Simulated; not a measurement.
# Single-point calculation, with input and output: Mo₃Te₆H

The run: single-point calculation of Mo₃Te₆H (defect cell, 10 atoms in the cell). Method and program: DFT PBEsol+D3(BJ), scalar-relativistic, plane waves, PAW, PAW set soft_1, no spin polarisation.

The structure derives from a Materials Project entry.

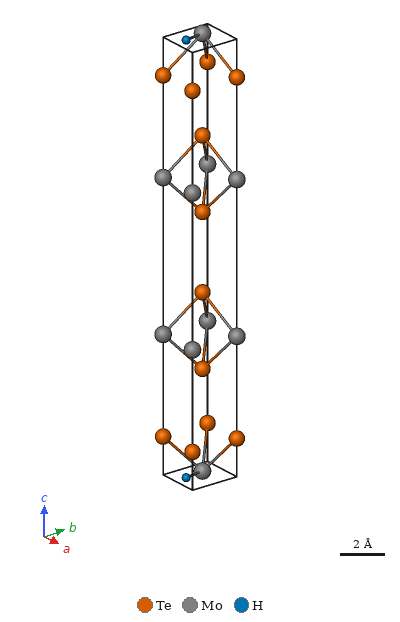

*The structure as given in the input (ball-and-stick view of the cell of the calculation, seen slightly off an axis).*

## The input
```yaml
crystal:
  lattice:
    - [3.433434272, 0.0, 0.0]
    - [-1.716717136, 2.9734413017, 0.0]
    - [0.0, 0.0, 20.7704294686]
  atoms:
    - { symbol: Te, position: [0.0, 0.0, 0.9125759363] }
    - { symbol: Te, position: [0.3333333333, 0.6666666667, 0.591781873] }
    - { symbol: Te, position: [0.3333333333, 0.6666666667, 0.2333053354] }
    - { symbol: Te, position: [0.3333333333, 0.6666666667, 0.7666946646] }
    - { symbol: Te, position: [0.3333333333, 0.6666666667, 0.408218127] }
    - { symbol: Te, position: [0.0, 0.0, 0.0874240637] }
    - { symbol: Mo, position: [0.0, 0.0, 0.6791511892] }
    - { symbol: Mo, position: [0.0, 0.0, 0.3208488108] }
    - { symbol: Mo, position: [0.3333333333, 0.6666666667, 0.0] }
    - { symbol: H, position: [0.44769017, 0.223845085, 0.0023436347] }
basis:
  ecutwfc: 420
kpoints:
  mp_grid: { grid: [9, 9, 2] }
hamiltonian:
  xc: pbesol
  pseudopotentials: { kind: paw, paw: { folder: soft_1 } }
  dispersion: d3bj
scf:
  occupations: { method: gaussian, width: 0.05 }
output:
  forces: true
  stress: true
  eigenvalues: true
  write_density: true
  write_potential: true
  elf: true
  volumetric_format: npy
```

Machine: 4 threads of AMD EPYC (Zen 5), 32 GiB of memory available, shared host.

Launch command:
```bash
dft run input.yaml --threads 4 --pin off --max-ram 8192MiB --backend cpu --events-out ev --progress --plain --runs-dir out
```

## What the program printed
```
Warning: [file] the record states the generating functional pbe (its physics header spells it `PBE`), which answers neither for hamiltonian.xc's functional nor for the pbesol family's — results may be inconsistent (PPs are generated against a specific XC)
Warning: [file] the record states the generating functional pbe (its physics header spells it `PBE`), which answers neither for hamiltonian.xc's functional nor for the pbesol family's — results may be inconsistent (PPs are generated against a specific XC)
Warning: [file] the record states the generating functional pbe (its physics header spells it `PBE`), which answers neither for hamiltonian.xc's functional nor for the pbesol family's — results may be inconsistent (PPs are generated against a specific XC)
Engine: dft, x86_64-unknown-linux-gnu
Pseudopotentials: kind: paw
Pseudopotential: Te, paw, valence charge 16, recommended cutoff 420 eV (normal), [file]
Pseudopotential: Mo, paw, valence charge 14, recommended cutoff 420 eV (normal), [file]
Pseudopotential: H, paw, valence charge 1, recommended cutoff 420 eV (normal), [file]
Functional definition: PBEsol
  exchange = pbesol_x
  correlation = pbesol_c
Crystal: 10 atoms, lattice volume = 212.048 Å³
Basis set: ecut = 420 eV, 4101 PW (Γ), exchange–correlation on 48×48×288 points (8 copies of the dense FFT grid, shifted against one another)
Bands: 84, of which v1, the nominal top of the filled ones, is band 70 counted from 1 (69 counted from 0)
Symmetry: 2 space group operations
Space group: Cm (ITA 8), of the structure as read, at distance tolerance 6.0e-5 Å
k-points: 50 of 162 (time reversal used)
Non-local potential: Te, projectors of the file, l = 0: 2, l = 1: 2, l = 2: 2, l = 3: 1
Non-local potential: Mo, projectors of the file, l = 0: 3, l = 1: 2, l = 2: 2, l = 3: 1
Non-local potential: H, projectors of the file, l = 0: 2, l = 1: 1
PAW form: soft (Blöchl's): semilocal exchange-correlation on the pseudo side does not see the compensation charge
PAW frozen core: Te, regenerated for the run's functional, and the local potential with it (the file was generated under x = pbe(κ = 0.804, μ = 0.2195149727645171), c = pbe(β = 0.06672455060314922))
PAW frozen core: Mo, regenerated for the run's functional, and the local potential with it (the file was generated under x = pbe(κ = 0.804, μ = 0.2195149727645171), c = pbe(β = 0.06672455060314922))
PAW one-centre angular grid: Te, 590 points (default); XC on 64 Gauss nodes
PAW one-centre angular grid: Mo, 590 points (default); XC on 64 Gauss nodes
PAW one-centre angular grid: H, 110 points (default); XC on 64 Gauss nodes
Initial density: superposition of atomic densities (chi_scale 0.1, normalization cell, long waves kept (reshape's long-wave potential 0.09 eV rms))
Initial wavefunctions: pseudopotential atomic-orbital guess
Functional: x = pbesol(κ = 0.804, μ = 0.12345679012345678), c = pbesol(β = 0.046)
SCF iter   1: F=—  HF=-56126.561925 eV  |F-HF|=—  |Δ(HF+E_count)|=         —  Δρ=5.66e-2  dr2=8.82e0  ethr=3.10e-3  ⟨swp⟩=7.0  Hψ=16197  notcnv=0  defer=5
preconditioner: auto → LDOS  [metal: Δε(μ)=0.003 eV  Ē_g=8.095 eV  σ=0.050 eV  W_gap=0.03  n_scr=70 (ndim 8)  ℏωp=18.9 eV  f_vac=0.025  D(μ)=4.14/eV (n_scr^D=12)  β→1.0]
SCF iter   2: F=—  HF=-56128.921232 eV  |F-HF|=—  |Δ(HF+E_count)|=    2.36e0  Δρ=9.13e-2  dr2=3.77e1  ethr=3.10e-3  ⟨swp⟩=3.4  Hψ=9816  notcnv=0  defer=377  recentre
SCF iter   3: F=—  HF=-56124.493085 eV  |F-HF|=—  |Δ(HF+E_count)|=    4.43e0  Δρ=2.46e-2  dr2=1.94e0  ethr=3.10e-3  ⟨swp⟩=3.1  Hψ=9258  notcnv=0  defer=322
SCF iter   4: F=—  HF=-56124.136507 eV  |F-HF|=—  |Δ(HF+E_count)|=   3.57e-1  Δρ=6.67e-3  dr2=1.57e-1  ethr=1.39e-3  ⟨swp⟩=2.1  Hψ=5843  notcnv=0  defer=335
SCF iter   5: F=—  HF=-56124.112692 eV  |F-HF|=—  |Δ(HF+E_count)|=   2.38e-2  Δρ=2.77e-3  dr2=2.74e-2  ethr=1.13e-4  ⟨swp⟩=2.2  Hψ=5517  notcnv=0  defer=335
SCF iter   6: F=—  HF=-56124.114959 eV  |F-HF|=—  |Δ(HF+E_count)|=   2.27e-3  Δρ=1.83e-3  dr2=4.26e-2  ethr=1.97e-5  ⟨swp⟩=2.0  Hψ=5261  notcnv=0  defer=335
SCF iter   7: F=—  HF=-56124.112350 eV  |F-HF|=—  |Δ(HF+E_count)|=   2.61e-3  Δρ=7.90e-4  dr2=1.41e-3  ethr=1.97e-5  ⟨swp⟩=2.0  Hψ=4418  notcnv=0  defer=335
SCF iter   8: F=—  HF=-56124.112400 eV  |F-HF|=—  |Δ(HF+E_count)|=   4.98e-5  Δρ=2.17e-4  dr2=1.06e-4  ethr=1.01e-6  ⟨swp⟩=2.0  Hψ=5085  notcnv=0  defer=335
SCF iter   9: F=—  HF=-56124.112403 eV  |F-HF|=—  |Δ(HF+E_count)|=   3.61e-6  Δρ=6.27e-5  dr2=2.89e-5  ethr=7.64e-8  ⟨swp⟩=2.0  Hψ=5114  notcnv=0  defer=335
SCF iter  10: F=—  HF=-56124.112366 eV  |F-HF|=—  |Δ(HF+E_count)|=   3.69e-5  Δρ=3.14e-5  dr2=6.85e-6  ethr=2.08e-8  ⟨swp⟩=2.0  Hψ=4396  notcnv=0  defer=335
SCF iter  11: F=—  HF=-56124.112366 eV  |F-HF|=—  |Δ(HF+E_count)|=   4.59e-7  Δρ=1.71e-5  dr2=1.47e-6  ethr=4.93e-9  ⟨swp⟩=2.0  Hψ=4551  notcnv=0  defer=335
SCF iter  12: F=—  HF=-56124.112366 eV  |F-HF|=—  |Δ(HF+E_count)|=   4.94e-8  Δρ=8.04e-6  dr2=4.48e-7  ethr=1.06e-9  ⟨swp⟩=2.0  Hψ=4778  notcnv=0  defer=335
SCF iter  13: F=-56124.112366 eV  HF=-56124.112366 eV  |F-HF|=5.18e-8  |Δ(HF+E_count)|=   3.06e-8  Δρ=3.48e-6  dr2=6.12e-8  ethr=7.19e-11  ⟨swp⟩=15.3  Hψ=31515  notcnv=0
SCF 1 converged in 13 iterations: F = -56124.112366 eV  dr2 = 6.12e-8
  greatest PAW one-centre occupation: 0.999 electrons in one spin orbital (limit 2), on the Mo atom at site 8 (counted from 0), in its partial waves of l = 0
```

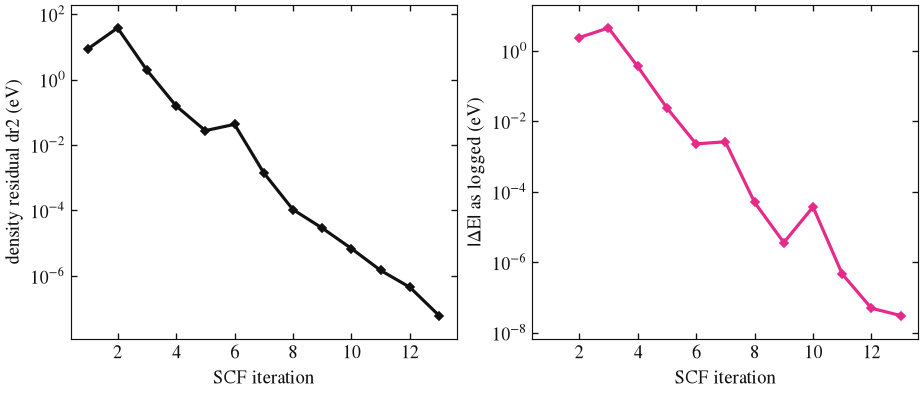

*Convergence of the self-consistent field: density residual dr2 and size of the energy change against the SCF iteration.*

The residual comes down, with one marked jump up, by a factor of about 4, at step 2.

```
SCF converged after 13 iterations
Free energy (F): -56124.112366 eV
Harris-Foulkes:  -56124.112366 eV  (|F-HF|=5.18e-8)
Internal energy: -56124.107640 eV  (E = F + TS)
E sigma→0 (E₀):  -56124.110003 eV
Entropy (-TS):   -0.004726 eV (-0.473 meV/atom)
Fermi energy:    14.128304 eV
--- Per-component energies (eV) ---
  E_band       = -1581.558477
  E_kinetic    = 2337.715439
  E_local      = -13604.582978  (includes V_loc(G=0)·N_el)
  E_nonlocal   = 869.652282
  E_hartree    = 6488.505825
  E_xc         = -1272.282152
  E_vxc        = -1292.225150  (∫ρ·V_xc dr)
  E_paw        = -37030.795058  (= ΣΔE_a)
  E_vpaw       = -2869.131928  (= ΣTr[D̂ρ^β])
  E_aug_tail   = -0.000287  (compensation charges beyond the density's cutoff)
  E_ewald      = -13910.153676
  E_disp       = -5.043803  (pairwise vdW)
  E_core_change = 2.876767  (= ΣΔE_core)
  E_smearing   = -0.004726  (= −TS)
  E_closure    = 0.000000  (closes the sum)
  Σ components = -56124.112366   (vs F -56124.112366, Δ=0.00e0)
--- Forces (eV/Å), atoms counted from 1 ---
  atom   1  Te    -0.42927917    -0.24784444    -1.36834461
  atom   2  Te    -0.00568169    -0.00328033    -0.00907592
  atom   3  Te     0.00768932     0.00443943    -0.04175451
  atom   4  Te     0.00609907     0.00352130     0.04065305
  atom   5  Te    -0.00569300    -0.00328685     0.01103454
  atom   6  Te    -0.51509252    -0.29738880     1.45406551
  atom   7  Mo     0.00901050     0.00520222     0.00727264
  atom   8  Mo     0.00978782     0.00565100    -0.01156348
  atom   9  Mo    -0.05359648    -0.03094394    -0.00728428
  atom  10  H      0.97676016     0.56393274    -0.07495846
  max |Σ_I F_I| component: 4.45e-5 eV/Å
--- Stress (GPa, compression-positive) ---
        2.252958      -0.517686      -0.072324
       -0.517686       2.850730      -0.041757
       -0.072324      -0.041757       3.570203
  P = ⅓ Tr σ = 2.8913 GPa (28.913 kbar)
--- Band table (eV; the first three rows and the last of 50) ---
  k-point 0: bands = ["-47.3606", "-47.0808", "-47.0710", "-23.5507", "-23.5344", "-23.5178", "-23.5156", "-23.5045", "-23.4828", "-23.4778", "-23.4727", "-23.4505", "-23.4467", "-23.1331", "-23.1329", "-23.1215", "-23.1214", "-23.0774", "-23.0771", "-23.0673", "-23.0671", "-23.0670", "-23.0670", "-23.0589", "-23.0571", "-23.0567", "-23.0473", "-23.0013", "-23.0012", "-22.9925", "-22.9924", "-22.9832", "-22.9738", "-21.6034", "-21.5628", "-21.3770", "-21.3277", "-21.3178", "-21.0989", "-21.0935", "-21.0891", "-21.0838", "-0.5817", "0.2033", "0.3367", "0.8190", "1.2180", "1.4913", "5.2955", "7.8047", "7.9976", "9.5831", "10.3361", "10.8776", "11.1527", "11.8179", "11.8190", "11.8290", "11.8304", "12.0528", "12.0794", "12.2542", "12.6335", "12.6357", "12.6477", "12.6494", "12.8654", "13.4744", "13.4926", "16.1557", "16.2307", "16.3130", "16.4947", "16.7844", "16.8210", "16.8471", "16.8533", "17.0614", "17.1155", "17.1922", "17.1948", "17.4088", "19.4715", "20.0556"]
  k-point 1: bands = ["-47.3606", "-47.0808", "-47.0710", "-23.5507", "-23.5344", "-23.5178", "-23.5156", "-23.5045", "-23.4828", "-23.4778", "-23.4727", "-23.4505", "-23.4467", "-23.1331", "-23.1329", "-23.1215", "-23.1214", "-23.0774", "-23.0771", "-23.0673", "-23.0671", "-23.0670", "-23.0670", "-23.0589", "-23.0571", "-23.0567", "-23.0473", "-23.0013", "-23.0012", "-22.9925", "-22.9924", "-22.9832", "-22.9738", "-21.6034", "-21.5628", "-21.3770", "-21.3277", "-21.3178", "-21.0989", "-21.0935", "-21.0891", "-21.0838", "-0.5813", "0.1685", "0.4128", "0.7316", "1.3543", "1.4000", "5.3006", "7.6676", "8.1661", "9.7698", "9.8646", "11.1527", "11.3863", "11.7400", "11.8174", "11.8188", "11.8296", "11.8308", "12.0793", "12.2547", "12.6345", "12.6363", "12.6467", "12.6489", "12.9173", "13.4762", "13.4883", "16.1561", "16.2306", "16.3129", "16.4960", "16.7811", "16.7850", "16.8500", "16.9087", "17.0713", "17.0755", "17.1794", "17.2142", "17.4155", "19.5385", "20.0309"]
  k-point 2: bands = ["-47.3586", "-47.0792", "-47.0694", "-23.5503", "-23.5321", "-23.5193", "-23.5160", "-23.5022", "-23.4822", "-23.4783", "-23.4734", "-23.4498", "-23.4473", "-23.1335", "-23.1295", "-23.1219", "-23.1180", "-23.0776", "-23.0766", "-23.0702", "-23.0672", "-23.0659", "-23.0649", "-23.0602", "-23.0572", "-23.0552", "-23.0456", "-23.0040", "-23.0019", "-22.9952", "-22.9931", "-22.9816", "-22.9722", "-21.6305", "-21.5523", "-21.3853", "-21.3172", "-21.3073", "-21.1167", "-21.1069", "-21.1013", "-21.0915", "-0.3735", "0.3820", "0.5279", "0.9714", "1.3578", "1.6174", "5.5375", "7.9968", "8.1692", "9.5277", "10.2417", "10.6967", "11.0193", "11.4121", "11.4332", "11.6823", "11.9508", "11.9781", "12.0033", "12.1004", "12.2926", "12.3948", "12.4116", "12.4670", "13.1515", "13.2805", "13.4599", "15.5781", "15.6965", "15.9723", "16.0223", "16.1686", "16.1982", "16.3116", "16.3625", "16.7063", "16.8326", "16.9311", "17.0362", "17.9485", "19.7998", "20.7643"]
  k-point 49: bands = ["-47.3457", "-47.0672", "-47.0574", "-23.5397", "-23.5385", "-23.5303", "-23.5033", "-23.4956", "-23.4890", "-23.4777", "-23.4688", "-23.4445", "-23.4423", "-23.1419", "-23.1305", "-23.1080", "-23.0965", "-23.0936", "-23.0824", "-23.0805", "-23.0692", "-23.0692", "-23.0596", "-23.0463", "-23.0429", "-23.0353", "-23.0335", "-23.0178", "-23.0089", "-23.0077", "-22.9988", "-22.9693", "-22.9599", "-21.6632", "-21.5589", "-21.4731", "-21.2733", "-21.2635", "-21.2371", "-21.2272", "-21.1409", "-21.1311", "1.9133", "2.4107", "2.7312", "2.7664", "2.9027", "3.0194", "5.2987", "7.6043", "7.7311", "7.8470", "8.0467", "8.3160", "8.5038", "9.6838", "10.0563", "10.2673", "10.5955", "10.6479", "11.0261", "11.1428", "11.3898", "11.6367", "11.8108", "11.8829", "12.1959", "13.1099", "13.2889", "14.4443", "14.9626", "14.9991", "15.1283", "15.3229", "15.5736", "15.5792", "16.2195", "16.3670", "16.4966", "16.6995", "16.9542", "17.5996", "17.9908", "18.1525"]
```

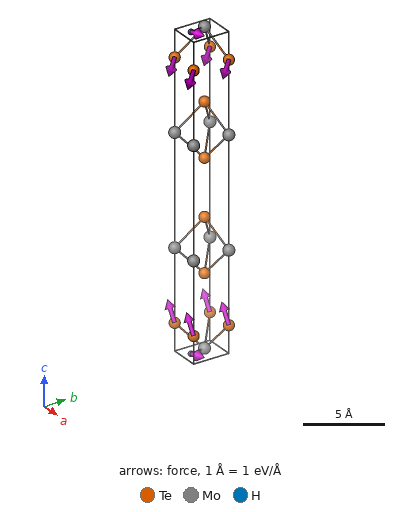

*Forces on the atoms as pink arrows (ball-and-stick view of the cell of the calculation, seen slightly off an axis); the smallest are left out.*

The largest act on Te6 (1.57 eV/Å); Te1 (1.46 eV/Å); H10 (1.13 eV/Å). Atoms are counted from 1 in the order of the input and aren't labelled in the picture. The geometry is not a stationary point of this energy.

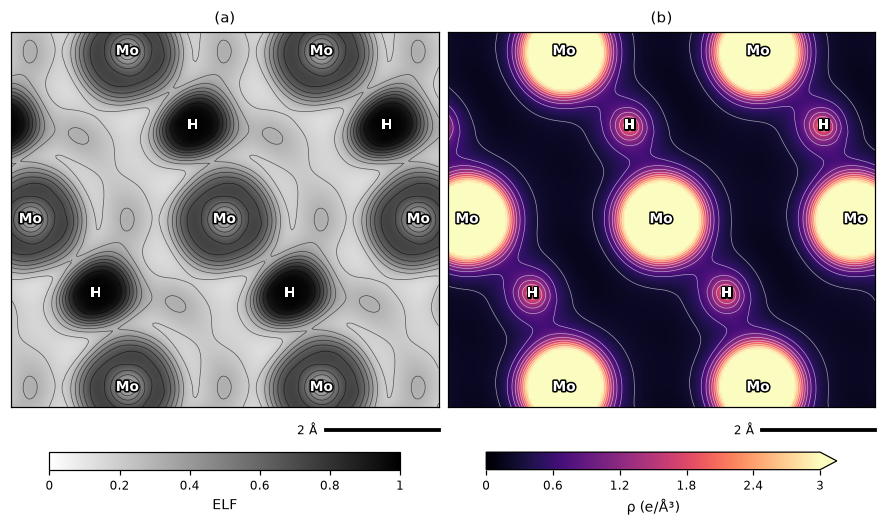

*(a) ELF; (b) valence charge density (pseudo) on the (001) plane of the calculation cell.*

Mo–H (1.75 Å): the density is about 1.3 e/Å³ at the midpoint, with its minimum of 0.66 e/Å³ about 1.2 Å from Mo; the ELF climbs to about 1 towards the hydrogen, as it does in any bond to H. Away from the nuclei the density in this plane falls to 0.16 e/Å³ at its lowest. The strong features right at Mo lie inside the PAW spheres (semicore, d or f shells) and say nothing about bonding. The fields are those of the smooth PAW valence density.

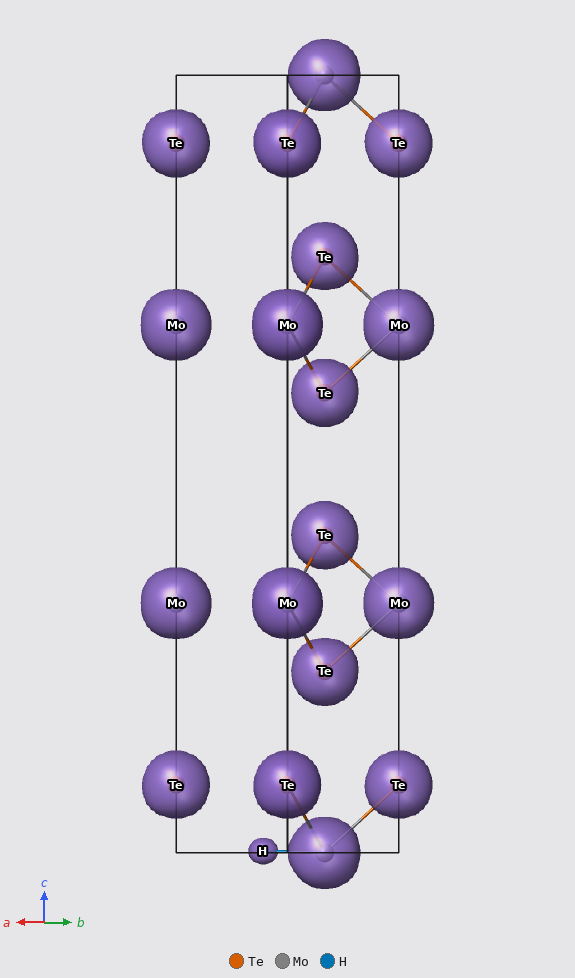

*Isosurface of the valence charge density (pseudo) at 0.8 e/Å³ (purple), seen along [110]. Sticks mark near contacts. The outline is the calculation cell.*

At this value the density breaks into separate islands; it holds about 70 % of the electrons treated as valence (semicore included). It is pinched off along the Mo–H (1.75 Å) and Te–Mo (2.69 Å) contacts. On the grid the lowest density along these lines, outside the cores, is 0.66 e/Å³ (Mo–H, 1.75 Å) and 0.47 e/Å³ (Te–Mo, 2.69 Å).

## Key numbers

```csv
quantity,value
outcome,converged
electrons treated,139
free energy,−56124.1124 eV
Fermi energy,14.128 eV
gap on the k-point mesh,none (metallic)
pressure,2.89 GPa
largest force (length of the vector),1.571 eV/Å
wall time,12 s (CPU time 46 s)
peak memory,1.1 GiB
```

## Remarks

Warnings of the run: the PAW datasets were made with another functional.
